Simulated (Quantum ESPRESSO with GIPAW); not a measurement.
**B5H9: NMR parameters from first principles**

Aim: the magnetic shielding of every site in B5H9.

Method: DFT, PBEsol, plane-wave PAW (pslibrary 1.0.0 recipes), scalar-relativistic, GIPAW; a patched development version of the program, in Quantum ESPRESSO with GIPAW 8.0dev (patched build).

## (1) Set-up

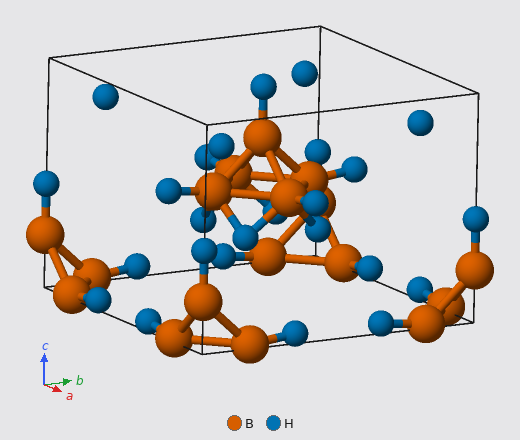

The starting structure, seen slightly off an axis (boron orange, hydrogen blue). This picture shows the conventional cell, with its axes. Bonds to atoms that aren't drawn are left out. Some periodic images of atoms are drawn too.

The cell is an entry of the Crystallography Open Database; it need not be the form that is stable at ambient conditions.

This structure had its atoms relaxed beforehand (DFT, PBEsol, plane-wave PAW (pslibrary 1.0.0 recipes), Quantum ESPRESSO with GIPAW), starting from the database entry, since shieldings follow bond lengths closely.

## (2) Ground state

The shielding is a linear response of the occupied states, which this run provides. It is converged far beyond what an energy needs, since the response uses the wavefunctions themselves. No empty states are asked for: the response is solved without them. The mesh has a spacing of 0.37 Å⁻¹ at most. The PAW files were made with ld1.x from the pslibrary 1.0.0 recipes, with GIPAW reconstruction switched on.

scf.in

```
&control
  calculation = 'scf'
  prefix = 'x'
  outdir = './tmp/'
  pseudo_dir = './'
/
&system
  ibrav = 0
  nat = 14
  ntyp = 2
  ecutwfc = 55
  ecutrho = 330
  nbnd = 12
/
&electrons
  conv_thr = 1.0d-10
  mixing_beta = 0.7
  electron_maxstep = 100
/
ATOMIC_SPECIES
  B 10.810 B.pbesol-n-kjpaw_psl.1.0.0-gipaw.UPF
  H 1.008 H.pbesol-kjpaw_psl.1.0.0-gipaw.UPF
CELL_PARAMETERS angstrom
  -3.58000000 3.58000000 2.69000000
  3.58000000 -3.58000000 2.69000000
  3.58000000 3.58000000 -2.69000000
ATOMIC_POSITIONS crystal
  B 0.15651468 -0.01943822 0.17595290
  B -0.01943822 0.80460889 0.82404710
  B 0.80460889 -0.01943822 0.82404710
  B -0.01943822 0.15651468 0.17595290
  B 0.77078803 0.77078803 -0.00000000
  H 0.28298937 0.28298937 0.26696167
  H 0.28298937 0.01602770 0.00000000
  H 0.01602770 0.01602770 0.73303833
  H 0.01602770 0.28298937 0.00000000
  H 0.54851373 0.54851373 -0.00000000
  H 0.29764168 0.95585424 0.34178743
  H 0.95585424 0.61406681 0.65821257
  H 0.61406681 0.95585424 0.65821257
  H 0.95585424 0.29764168 0.34178743
K_POINTS automatic
  4 4 4 0 0 0
```

On the command line:

```
$ mpirun -np 4 pw.x -nk 4 -in scf.in > scf.out
```

The program printed:

```text
using ibrav=0 with symmetry is DISCOURAGED, use correct ibrav instead

     bravais-lattice index     =            0
     lattice parameter (alat)  =      10.8341  a.u.
     unit-cell volume          =     930.6255 (a.u.)^3
     number of atoms/cell      =           14
     number of atomic types    =            2
     number of electrons       =        24.00
     number of Kohn-Sham states=           12
     kinetic-energy cutoff     =      55.0000  Ry
     charge density cutoff     =     330.0000  Ry
     scf convergence threshold =      1.0E-10
     mixing beta               =       0.7000
     number of iterations used =            8  plain     mixing
     Exchange-correlation= SLA-PW-PSX-PSC
                           (   1   4  10   8   0   0   0)
[...]
B                 3.00    10.81000     B ( 1.00)
     H                 1.00     1.00800     H ( 1.00)

      8 Sym. Ops. (no inversion) found
[...]
number of k points=    13
[...]
Dense  grid:    94205 G-vectors     FFT dimensions: (  64,  64,  64)

     Smooth grid:    51189 G-vectors     FFT dimensions: (  54,  54,  54)

     Check: negative core charge=   -0.000001

     Initial potential from superposition of free atoms

     starting charge      23.9985, renormalised to      24.0000
     Starting wfcs are   29 randomized atomic wfcs

     Self-consistent Calculation

     iteration #  1     ecut=    55.00 Ry     beta= 0.70
     Davidson diagonalization with overlap
     ethr =  1.00E-02,  avg # of iterations =  2.0

     total energy              =     -66.09886316 Ry
     estimated scf accuracy    <       1.24304629 Ry

     iteration #  2     ecut=    55.00 Ry     beta= 0.70
     Davidson diagonalization with overlap
     ethr =  5.18E-03,  avg # of iterations =  2.0

     total energy              =     -66.33643530 Ry
     estimated scf accuracy    <       0.31361532 Ry

     iteration #  3     ecut=    55.00 Ry     beta= 0.70
     Davidson diagonalization with overlap
     ethr =  1.31E-03,  avg # of iterations =  2.0

     total energy              =     -66.40576336 Ry
     estimated scf accuracy    <       0.00759594 Ry

[...]
total energy              =     -66.40673128 Ry
[...]
iteration # 10     ecut=    55.00 Ry     beta= 0.70
     Davidson diagonalization with overlap
     ethr =  7.67E-12,  avg # of iterations =  4.0

     total energy              =     -66.40673128 Ry
     estimated scf accuracy    <          1.4E-09 Ry

     iteration # 11     ecut=    55.00 Ry     beta= 0.70
     Davidson diagonalization with overlap
     ethr =  5.79E-12,  avg # of iterations =  2.0

     End of self-consistent calculation
     [one-electron energies left out]

!    total energy              =     -66.40673128 Ry
     total all-electron energy =      -257.674905 Ry
     estimated scf accuracy    <          6.9E-11 Ry

     The total energy is the sum of the following terms:
     one-electron contribution =     -28.22177800 Ry
     hartree contribution      =      20.20265611 Ry
     xc contribution           =     -20.66440745 Ry
     ewald contribution        =     -12.78322519 Ry
     one-center paw contrib.   =     -24.93997676 Ry

     convergence has been achieved in  11 iterations
[...]
JOB DONE.
```

Elapsed: 35 s, on 4 MPI ranks of Intel Xeon Platinum 8175M at 2.50GHz (Skylake/Cascade Lake), shared host; peak memory 0.54 GiB; 2.3 min of CPU time.

It converged in 11 cycles to an estimated accuracy of 7e-11 Ry, on 13 irreducible k-points.

## (3) Magnetic response

A uniform field breaks periodicity, so gipaw.x applies it as a wave of small q and takes the limit. It solves for the first-order states, builds the induced current and gets the field at each nucleus by Biot–Savart; the PAW spheres add what the smooth waves miss near the nuclei. pawproj makes the reconstruction use the PAW data sets' own projectors.

nmr.in

```
&inputgipaw
  job = 'nmr'
  prefix = 'x'
  tmp_dir = './tmp/'
  restart_mode = 'from_scratch'
  verbosity = 'low'
  q_gipaw = 0.01
  spline_ps = .true.
  conv_threshold = 1.0d-11
  use_nmr_macroscopic_shape = .false.
  pawproj(1) = .true.
  pawproj(2) = .true.
/
```

On the command line:

```
$ mpirun -np 4 gipaw.x -in nmr.in > nmr.out
```

The program printed:

```text
[banner, memory and clock lines left out]
[a note of our patched build left out]

     Parallelizing q-star over 1 images

     IMPORTANT: XC functional enforced from input :
     Exchange-correlation= PBESOL
                           (   1   4  10   8   0   0   0)
     Any further DFT definition will be discarded
     Please, verify this is what you really want

     Check: negative core charge=   -0.000001
[...]
projs nearly linearly dependent: l=0  n1,n2= 1, 2  s=  0.99970544
[...]
alpha_pv=     23.8119 eV

     spline_ps is .false., expect some extrapolation errors

     q-space interpolation up to    66.00 Rydberg

     GIPAW job: nmr
     NMR macroscopic correction: no
[...]
Computing the magnetic susceptibility     isolve=0    ethr=  0.1000E-10
     Starting from scratch
     k-point #    1 of    13      pool #  1    cpu time:       1.7
[...]
End of magnetic susceptibility calculation

     f-sum rule (1st term):
           -23.7808          0.0000         -0.0000
             0.0000        -23.7808          0.0000
            -0.0000          0.0000        -23.7829

     f-sum rule (2nd term):
             0.0003          0.0000         -0.0000
             0.0000          0.0003         -0.0000
            -0.0000         -0.0000          0.0004

     f-sum rule (should be   -23.7798):
           -23.7805          0.0000         -0.0000
             0.0000        -23.7805         -0.0000
            -0.0000          0.0000        -23.7825

[... susceptibilities left out ...]
     Contributions to the NMR chemical shifts: -------------------------------

     Macroscopic shape contribution in ppm:                    0.00
             0.0000          0.0000          0.0000
             0.0000          0.0000          0.0000
             0.0000          0.0000          0.0000

     Core contribution in ppm:

     Atom  1  B   pos: (  0.000000  0.219744 -0.018241)  core sigma:         164.77
     Atom  2  B   pos: (  1.029135 -0.000000 -0.018241)  core sigma:         164.77
     Atom  3  B   pos: ( -0.000000  1.029135 -0.018241)  core sigma:         164.77
     Atom  4  B   pos: (  0.219744  0.000000 -0.018241)  core sigma:         164.77
     Atom  5  B   pos: (  0.000000  0.000000  0.723310)  core sigma:         164.77
     Atom  6  H   pos: (  0.166701  0.166701  0.140299)  core sigma:           0.00
     Atom  7  H   pos: ( -0.166701  0.166701  0.140299)  core sigma:           0.00
     Atom  8  H   pos: (  0.457738  0.457738 -0.328902)  core sigma:           0.00
     Atom  9  H   pos: (  0.166701 -0.166701  0.140299)  core sigma:           0.00
     Atom 10  H   pos: (  0.000000  0.000000  0.514727)  core sigma:           0.00
     Atom 11  H   pos: (  0.624440 -0.197588  0.427775)  core sigma:           0.00
     Atom 12  H   pos: (  0.197588  0.624440  0.427775)  core sigma:           0.00
     Atom 13  H   pos: (  0.624440  0.197588  0.427775)  core sigma:           0.00
     Atom 14  H   pos: ( -0.197588  0.624440  0.427775)  core sigma:           0.00

     Bare contribution in ppm:

     Atom  1  B   pos: (  0.000000  0.219744 -0.018241)  bare sigma:         -27.60
[...]
Atom  2  B   pos: (  1.029135 -0.000000 -0.018241)  bare sigma:         -27.60
[...]
Atom  3  B   pos: ( -0.000000  1.029135 -0.018241)  bare sigma:         -27.60
[...]
Atom  4  B   pos: (  0.219744  0.000000 -0.018241)  bare sigma:         -27.60
[...]
Atom  5  B   pos: (  0.000000  0.000000  0.723310)  bare sigma:           0.32
[...]
Atom  6  H   pos: (  0.166701  0.166701  0.140299)  bare sigma:          24.94
[...]
Atom  7  H   pos: ( -0.166701  0.166701  0.140299)  bare sigma:          24.94
[...]
Atom  8  H   pos: (  0.457738  0.457738 -0.328902)  bare sigma:          24.94
[...]
Atom  9  H   pos: (  0.166701 -0.166701  0.140299)  bare sigma:          24.94
[...]
Atom 10  H   pos: (  0.000000  0.000000  0.514727)  bare sigma:          23.59
[...]
Atom 11  H   pos: (  0.624440 -0.197588  0.427775)  bare sigma:          19.45
[...]
Atom 12  H   pos: (  0.197588  0.624440  0.427775)  bare sigma:          19.45
[...]
Atom 13  H   pos: (  0.624440  0.197588  0.427775)  bare sigma:          19.45
[...]
Atom 14  H   pos: ( -0.197588  0.624440  0.427775)  bare sigma:          19.45
[...]
Diamagnetic contribution in ppm:

     Atom  1  B   pos: (  0.000000  0.219744 -0.018241)  dia sigma:           3.30
[...]
Atom  2  B   pos: (  1.029135 -0.000000 -0.018241)  dia sigma:           3.30
[...]
Atom  3  B   pos: ( -0.000000  1.029135 -0.018241)  dia sigma:           3.30
[...]
Atom  4  B   pos: (  0.219744  0.000000 -0.018241)  dia sigma:           3.30
[...]
Atom  5  B   pos: (  0.000000  0.000000  0.723310)  dia sigma:           3.36
[...]
Atom  6  H   pos: (  0.166701  0.166701  0.140299)  dia sigma:           0.98
[...]
Atom 11  H   pos: (  0.624440 -0.197588  0.427775)  para sigma:           0.00
[...]
Atom 12  H   pos: (  0.197588  0.624440  0.427775)  para sigma:           0.00
[...]
Atom 13  H   pos: (  0.624440  0.197588  0.427775)  para sigma:           0.00
[...]
Atom 14  H   pos: ( -0.197588  0.624440  0.427775)  para sigma:           0.00
[...]
Paramagnetic US occ-occ contribution in ppm:

     Atom  1  B   pos: (  0.000000  0.219744 -0.018241)  para_oo sigma:          -0.01
[...]
Atom  2  B   pos: (  1.029135 -0.000000 -0.018241)  para_oo sigma:          -0.01
[...]
Atom  3  B   pos: ( -0.000000  1.029135 -0.018241)  para_oo sigma:          -0.01
[...]
Atom  4  B   pos: (  0.219744  0.000000 -0.018241)  para_oo sigma:          -0.01
[...]
Atom  5  B   pos: (  0.000000  0.000000  0.723310)  para_oo sigma:          -0.02
[...]
Atom  6  H   pos: (  0.166701  0.166701  0.140299)  para_oo sigma:           0.00
[...]
Atom  7  H   pos: ( -0.166701  0.166701  0.140299)  para_oo sigma:           0.00
[...]
Atom  8  H   pos: (  0.457738  0.457738 -0.328902)  para_oo sigma:           0.00
[...]
Atom  9  H   pos: (  0.166701 -0.166701  0.140299)  para_oo sigma:           0.00
[...]
Atom 10  H   pos: (  0.000000  0.000000  0.514727)  para_oo sigma:           0.00
[...]
Atom 11  H   pos: (  0.624440 -0.197588  0.427775)  para_oo sigma:           0.00
[...]
Atom 12  H   pos: (  0.197588  0.624440  0.427775)  para_oo sigma:           0.00
[...]
Atom 13  H   pos: (  0.624440  0.197588  0.427775)  para_oo sigma:           0.00
[...]
Atom 14  H   pos: ( -0.197588  0.624440  0.427775)  para_oo sigma:           0.00
[...]
Paramagnetic US L_R Q_R contribution in ppm:

     Atom  1  B   pos: (  0.000000  0.219744 -0.018241)  para_lq sigma:          -2.84
[...]
Atom  2  B   pos: (  1.029135 -0.000000 -0.018241)  para_lq sigma:          -2.84
[...]
Atom  3  B   pos: ( -0.000000  1.029135 -0.018241)  para_lq sigma:          -2.84
[...]
Atom  4  B   pos: (  0.219744  0.000000 -0.018241)  para_lq sigma:          -2.84
[...]
Atom  5  B   pos: (  0.000000  0.000000  0.723310)  para_lq sigma:          -3.04
[...]
Atom  6  H   pos: (  0.166701  0.166701  0.140299)  para_lq sigma:           0.00
[...]
Atom  7  H   pos: ( -0.166701  0.166701  0.140299)  para_lq sigma:           0.00
[...]
Atom  8  H   pos: (  0.457738  0.457738 -0.328902)  para_lq sigma:           0.00
[...]
Atom  9  H   pos: (  0.166701 -0.166701  0.140299)  para_lq sigma:           0.00
[...]
Atom 10  H   pos: (  0.000000  0.000000  0.514727)  para_lq sigma:           0.00
[...]
Atom 11  H   pos: (  0.624440 -0.197588  0.427775)  para_lq sigma:           0.00
[...]
Atom 12  H   pos: (  0.197588  0.624440  0.427775)  para_lq sigma:           0.00
[...]
Atom 13  H   pos: (  0.624440  0.197588  0.427775)  para_lq sigma:           0.00
[...]
Atom 14  H   pos: ( -0.197588  0.624440  0.427775)  para_lq sigma:           0.00
[...]
Total NMR chemical shifts in ppm: ---------------------------------------
     (adopting the Simpson convention for anisotropy and asymmetry)-----------

     Atom  1  B   pos: (  0.000000  0.219744 -0.018241)  Total sigma:         105.63
            95.9788         -0.0000         -0.0000
            -0.0000        118.2647         -9.2698
            -0.0000         41.2750        102.6346

     B       1    anisotropy:     33.95    eta:    0.1475
[...]
Atom  2  B   pos: (  1.029135 -0.000000 -0.018241)  Total sigma:         105.63
[... its tensor is left out ...]
     Atom  3  B   pos: ( -0.000000  1.029135 -0.018241)  Total sigma:         105.63
[... its tensor is left out ...]
     Atom  4  B   pos: (  0.219744  0.000000 -0.018241)  Total sigma:         105.63
[... its tensor is left out ...]
     Atom  5  B   pos: (  0.000000  0.000000  0.723310)  Total sigma:         145.28
           146.8913         -0.0000          0.0000
            -0.0000        146.8913         -0.0000
            -0.0000         -0.0000        142.0677

     B       5    anisotropy:     -4.82    eta:    0.0000
[...]
Atom  6  H   pos: (  0.166701  0.166701  0.140299)  Total sigma:          25.93
            25.4199          3.6137          0.4583
             3.6137         25.4199          0.4583
             0.2723          0.2723         26.9436

     H       6    anisotropy:     -6.18    eta:    0.5657
[...]
Atom  7  H   pos: ( -0.166701  0.166701  0.140299)  Total sigma:          25.93
[... its tensor is left out ...]
     Atom  8  H   pos: (  0.457738  0.457738 -0.328902)  Total sigma:          25.93
[... its tensor is left out ...]
     Atom  9  H   pos: (  0.166701 -0.166701  0.140299)  Total sigma:          25.93
[... its tensor is left out ...]
     Atom 10  H   pos: (  0.000000  0.000000  0.514727)  Total sigma:          24.63
            19.9243         -0.0000         -0.0000
            -0.0000         19.9243          0.0000
             0.0000         -0.0000         34.0457

     H      10    anisotropy:     14.12    eta:    0.0000
[...]
Atom 11  H   pos: (  0.624440 -0.197588  0.427775)  Total sigma:          20.49
            17.9833         -0.0000          0.0000
            -0.0000         26.4359         -0.4823
            -0.0000          1.3745         17.0622

     H      11    anisotropy:      8.94    eta:    0.1580
[...]
Atom 12  H   pos: (  0.197588  0.624440  0.427775)  Total sigma:          20.49
[... its tensor is left out ...]
     Atom 13  H   pos: (  0.624440  0.197588  0.427775)  Total sigma:          20.49
[... its tensor is left out ...]
     Atom 14  H   pos: ( -0.197588  0.624440  0.427775)  Total sigma:          20.49
[... its tensor is left out ...]
```

Run time: 3 min. Hardware: 4 MPI ranks; peak memory 0.44 GiB.

(Part 1 of 2 ends here.)

[Banner, clock, file and message-heading lines were taken out of the pw.x and gipaw.x logs.]

[Logs are printed without paths, hosts, clocks, repeated set-up lines and the standing remarks that a program may print on its own settings, such as how far it seeks lower states.]

[Hosts, paths, dates, database ids (printed as entryN), source tags and the programs' standing remarks are cut or masked in the printed files.]

[Where no reference line passes its bar on scatter, no shift is given, so a measured shift of this compound may stand uncompared.]
